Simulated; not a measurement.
# CH₃ (doublet): one geometry, many settings at distance C1–H3 = 0.879 Å

Aim: run CH₃ (doublet) at one geometry under a spread of methods and options, and see what each costs and gives.

Method: the settings change from run to run; program: unnamed code, Gaussian basis.

14 further runs of the same task are left out: 11 that didn't finish, 3 set aside as unsound or not needed.

## (1) What is computed

The geometry derives from a PBE0/def2-TZVP stationary point (not a proven minimum). One bond is set to the value named and the two fragments are kept rigid.

4 atoms, charge 0, spin multiplicity 2.

Atoms are counted from 1 here; the program's logs count them from 0.

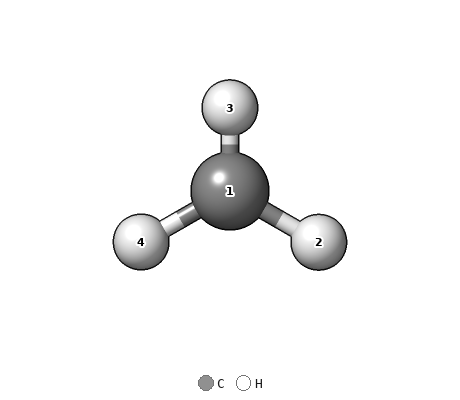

The structure; carbon grey, hydrogen white; atoms are numbered from 1 in the order of the file.

Coordinates:

```xyz
4
CH3
C    -0.0069    0.0116    0.0000
H     1.0730    0.0256   -0.0004
H    -0.4562    0.7670   -0.0023
H    -0.5347   -0.9307    0.0030
```

## (2) CASSCF(1,3)/6-31G

in.yaml

```yaml
crystal:
  periodic: [false, false, false]
  atoms:
    - {symbol: C, position_ang: [-0.006889, 0.011583, -0.000034]}
    - {symbol: H, position_ang: [1.073041, 0.025609, -0.000355]}
    - {symbol: H, position_ang: [-0.456239, 0.767043, -0.002259]}
    - {symbol: H, position_ang: [-0.534707, -0.930674, 0.003021]}
basis:
  gaussian: {orbitals: 6-31G}
magnetization: {spin_polarized: false, initial_magnetization: 1}
correlation: {active_space: {window: {electrons: 1, orbitals: 3}}}
output: {forces: true}
```

The run is started by

```
$ dft run in.yaml --threads 1 --pin off --events-out ev --progress --plain --max-ram 2393MiB
```

What it wrote:

```text
Functional definition: HF
  name "HF"
  cite "Fock, Z. Phys. 61, 126 (1930) doi:10.1007/BF01340294"
  parent pbe
  exchange = exact_x
  correlation = 0
223 factors; integrals over basis functions are off by at most 2.8e-4 eV
mean field evaluation 1: about -1074.5171 eV, gradient 1.3e1 eV
mean field evaluation 2: about -1074.5143 eV, gradient 1.3e1 eV
mean field evaluation 4: about -1074.9428 eV, gradient 8.9e-1 eV
mean field evaluation 8: about -1074.9450 eV, gradient 3.7e-7 eV
mean field -1074.94498690 eV, -39.5034996446 hartree, gradient 1.6e-6 eV, S^2 0.750000; 0 other end points of the search recorded, 0 dependent functions left out
reference -1074.94498690 eV, -39.5034996446 hartree; 5, 4 occupied and 10, 11 virtual orbitals, 223 factors
state -1074.94498690 eV, -39.5034996446 hartree
the calculation of the forces begins
Total energy: -1074.94498690 eV, -39.5034996446 hartree
Atom 0 at    -0.006889     0.011583    -0.000034 Å, force     7.075383   -11.895350     0.035035 eV/Å
Atom 1 at     1.073041     0.025609    -0.000355 Å, force    -0.397400    -0.173621     0.000640 eV/Å
Atom 2 at    -0.456239     0.767043    -0.002259 Å, force    -7.020242    11.802645    -0.034762 eV/Å
Atom 3 at    -0.534707    -0.930674     0.003021 Å, force     0.342259     0.266326    -0.000913 eV/Å
Dipole moment:    -0.005131     0.008626    -0.000025 e Å
```

Run time: 0.12 s. Hardware: 1 thread of Arm Neoverse V1, shared host.

From the report: 3 determinants; active occupations 1.00, 0.00, 0.00. With so small a space the active step adds no correlation: the energy is the mean field's.

## (3) MRCISD+Q(relaxed)(3,2)/6-31G

Changes to in.yaml since step 2:

```diff
@@ -10,3 +10,3 @@
 magnetization: {spin_polarized: false, initial_magnetization: 1}
-correlation: {active_space: {window: {electrons: 1, orbitals: 3}}}
-output: {forces: true}
+correlation: {method: fic_mrcisd_q_relaxed, electrons: all, active_space: {window: {electrons: 3, orbitals: 2}}}
+accuracy: high
```

Same command.

What it wrote, cut to the lines that bear on the results:

```text
Functional definition: HF
  name "HF"
  cite "Fock, Z. Phys. 61, 126 (1930) doi:10.1007/BF01340294"
  parent pbe
[...]
346 factors; integrals over basis functions are off by at most 3.3e-9 eV
[...]
mean field -1074.94495992 eV, -39.5034986533 hartree, gradient 1.8e-8 eV, S^2 0.750000; 0 other end points of the search recorded, 0 dependent functions left out
reference -1074.94495992 eV, -39.5034986533 hartree; 5, 4 occupied and 10, 11 virtual orbitals, 346 factors
state -1074.94495992 eV, -39.5034986533 hartree
contracted CI cycle   1: correlation 0.00000000 eV, 0.0000000000 hartree, residual 1.34e1 eV
contracted CI cycle   2: correlation -2.38059204 eV, -0.0874851438 hartree, residual 2.09e0 eV
contracted CI cycle   3: correlation -2.44999933 eV, -0.0900358146 hartree, residual 4.97e-1 eV
contracted CI cycle   4: correlation -2.45293295 eV, -0.0901436234 hartree, residual 1.27e-1 eV
contracted CI cycle   5: correlation -2.45305369 eV, -0.0901480604 hartree, residual 2.97e-2 eV
contracted CI cycle   6: correlation -2.45305980 eV, -0.0901482849 hartree, residual 5.69e-3 eV
contracted CI cycle   7: correlation -2.45306010 eV, -0.0901482961 hartree, residual 1.19e-3 eV
contracted CI cycle   8: correlation -2.45306012 eV, -0.0901482967 hartree, residual 3.77e-4 eV
contracted CI cycle   9: correlation -2.45306012 eV, -0.0901482967 hartree, residual 1.05e-4 eV
contracted CI cycle  10: correlation -2.45306012 eV, -0.0901482967 hartree, residual 2.01e-5 eV
contracted CI cycle  11: correlation -2.45306012 eV, -0.0901482967 hartree, residual 3.92e-6 eV
state -1074.94495992 eV, -39.5034986533 hartree; corrected -1077.50036944 eV, -39.5974082211 hartree
WARN: 1 active orbitals are nearly empty or full. The corrections depend on them more than the energy does, and are more stable in an active space without them
Total energy: -1077.50036944 eV, -39.5974082211 hartree
```

Wall time 0.27 s (1 thread of Arm Neoverse V1, shared host).

From the report: 1 determinant; active occupations 2.00, 1.00. The report marks this result as in doubt.

## (4) HF/6-31G*

Changes to in.yaml since step 3:

```diff
@@ -8,5 +8,6 @@
 basis:
-  gaussian: {orbitals: 6-31G}
+  gaussian: {orbitals: "6-31G*"}
 magnetization: {spin_polarized: false, initial_magnetization: 1}
-correlation: {method: fic_mrcisd_q_relaxed, electrons: all, active_space: {window: {electrons: 3, orbitals: 2}}}
+hamiltonian: {xc: hf}
 accuracy: high
+output: {forces: true, orbitals: {seedname: orbitals}}
```

Same command.

What it wrote, cut to the lines that bear on the results:

```text
Functional definition: HF
  name "HF"
  cite "Fock, Z. Phys. 61, 126 (1930) doi:10.1007/BF01340294"
  parent pbe
[...]
419 factors; integrals over basis functions are off by at most 3.1e-9 eV
[...]
mean field -1075.24033984 eV, -39.5143536651 hartree, gradient 5.1e-8 eV, S^2 0.750000; 0 other end points of the search recorded, 0 dependent functions left out
[...]
reference -1075.24033984 eV, -39.5143536651 hartree; 5, 4 occupied and 16, 17 virtual orbitals, 419 factors
Total energy: -1075.24033984 eV, -39.5143536651 hartree
Atom 0 at    -0.006889     0.011583    -0.000034 Å, force     7.098366   -11.933989     0.035149 eV/Å
Atom 1 at     1.073041     0.025609    -0.000355 Å, force    -0.345548    -0.146913     0.000544 eV/Å
Atom 2 at    -0.456239     0.767043    -0.002259 Å, force    -7.046857    11.847391    -0.034894 eV/Å
Atom 3 at    -0.534707    -0.930674     0.003021 Å, force     0.294039     0.233511    -0.000799 eV/Å
Dipole moment:    -0.003957     0.006653    -0.000020 e Å
```

It took 0.15 s on 1 thread of Arm Neoverse V1, shared host.

## (5) CISDT/def2-mTZVP

Changes to in.yaml since step 4:

```diff
@@ -8,6 +8,6 @@
 basis:
-  gaussian: {orbitals: "6-31G*"}
+  gaussian: {orbitals: def2-mTZVP}
 magnetization: {spin_polarized: false, initial_magnetization: 1}
-hamiltonian: {xc: hf}
-accuracy: high
-output: {forces: true, orbitals: {seedname: orbitals}}
+correlation: {active_space: {ras: {orbitals: [3, 1, 23], electrons: 7, max_holes: 3, max_particles: 3}, fixed_orbitals: true}}
+scf: {lower_state_search: light}
+output: {forces: true}
```

The command is unchanged.

What it wrote, cut to the lines that bear on the results:

```text
Functional definition: HF
  name "HF"
  cite "Fock, Z. Phys. 61, 126 (1930) doi:10.1007/BF01340294"
  parent pbe
[...]
284 factors; integrals over basis functions are off by at most 1.3e-3 eV
[...]
mean field -1075.60264677 eV, -39.5276681992 hartree, gradient 2.7e-6 eV, S^2 0.750000; 0 other end points of the search recorded, 0 dependent functions left out
reference -1075.60264677 eV, -39.5276681992 hartree; 5, 4 occupied and 23, 24 virtual orbitals, 284 factors
state -1079.32207339 eV, -39.6643546063 hartree
[...]
Total energy: -1079.32207339 eV, -39.6643546063 hartree
Atom 0 at    -0.006889     0.011583    -0.000034 Å, force     6.738249   -11.328550     0.033366 eV/Å
Atom 1 at     1.073041     0.025609    -0.000355 Å, force    -0.024641    -0.136247     0.000428 eV/Å
Atom 2 at    -0.456239     0.767043    -0.002259 Å, force    -6.845094    11.508181    -0.033895 eV/Å
Atom 3 at    -0.534707    -0.930674     0.003021 Å, force     0.131486    -0.043384     0.000101 eV/Å
Dipole moment:    -0.004348     0.007310    -0.000022 e Å
```

It took 3.1 s on 1 thread of Arm Neoverse V1, shared host.

From the report: 76,074 determinants.

## (6) CCSD(T)/STO-3G

in.yaml

```yaml
crystal:
  periodic: [false, false, false]
  atoms:
    - {symbol: C, position_ang: [-0.006889, 0.011583, -0.000034]}
    - {symbol: H, position_ang: [1.073041, 0.025609, -0.000355]}
    - {symbol: H, position_ang: [-0.456239, 0.767043, -0.002259]}
    - {symbol: H, position_ang: [-0.534707, -0.930674, 0.003021]}
basis:
  gaussian: {orbitals: STO-3G}
magnetization: {spin_polarized: true, initial_magnetization: 1}
hamiltonian: {xc: {name: PBE0}}
correlation: {method: ccsd_t, electrons: valence}
accuracy: high
scf: {lower_state_search: light}
```

Launched as before.

What it wrote, cut to the lines that bear on the results:

```text
Functional definition: PBE0
  name "PBE0"
  cite "Adamo & Barone, J. Chem. Phys. 110, 6158 (1999) doi:10.1063/1.478522"
  cite "Perdew, Burke & Ernzerhof, Phys. Rev. Lett. 77, 3865 (1996) doi:10.1103/PhysRevLett.77.3865"
  parent pbe
[...]
108 factors; integrals over basis functions are off by at most 4.2e-9 eV
[...]
mean field -1067.77649635 eV, -39.2400624760 hartree, gradient 1.3e-8 eV, S^2 0.754196; 0 other end points of the search recorded, 0 dependent functions left out
1 core orbitals not correlated: weight in the atoms' cores, before any rotation towards them, 1.000 or more for the frozen orbitals, at most 0.000 for the correlated occupied ones
reference -1061.92952432 eV, -39.0251902170 hartree; 4, 3 occupied and 3, 4 virtual orbitals, 108 factors
second order -0.94294757 eV of doubles, -0.01867336 eV of singles
cycle   1  -1.25330552 eV  change   -2.9e-1 eV  update   3.8e-2
[...]
cycle  16  -1.42669446 eV  change   9.9e-12 eV  update  1.9e-10
perturbative correction -0.00252752 eV, -0.0000928845 hartree
Total energy: -1063.35874630 eV, -39.0777131559 hartree
```

It took 0.78 s on 1 thread of Arm Neoverse V1, shared host.

From the report: ⟨S²⟩ of the determinant 0.754 (pure doublet: 0.75); correlation -1.4292 eV; T1 0.007; largest double amplitude 0.07. The orbitals are Kohn-Sham ones, so correlation energy and T1 don't compare with those on Hartree-Fock orbitals.

## (7) All runs side by side

Where basis and cores are those of an earlier FCI/6-31G run (-1077.4708 eV), and the state is the same kind, the miss against it is given. † marks a result that the program doubts.

| level | correlated | functions | energy (eV) | from FCI (meV) | time |
| --- | --- | --- | --- | --- | --- |
| CASSCF(1,3)/6-31G |  | 15 | -1074.9450 | 2525.8 | 0.12 s |
| MRCISD+Q(relaxed)(3,2)/6-31G † | all | 15 | -1077.5004 |  | 0.27 s |
| HF/6-31G* |  | 21 | -1075.2403 |  | 0.15 s |
| CISDT/def2-mTZVP | outside noble gas | 28 | -1079.3221 |  | 3.1 s |
| CCSD(T)/STO-3G (on PBE0 orbitals) | valence | 8 | -1063.3587 |  | 0.78 s |

## (8) Summary of results

| quantity | value |
| --- | --- |
| runs | 5 |
| quickest | CASSCF(1,3)/6-31G, 0.12 s |
| slowest | CISDT/def2-mTZVP, 3.1 s |

**Reading.** Total energies in different bases, with other cores or another treatment of relativity can't be set against each other. CISDT/def2-mTZVP took 26 times as long as CASSCF(1,3)/6-31G; the jobs differ in more than the method. Hartree-Fock, CASSCF and CASCI lack dynamic correlation by design.
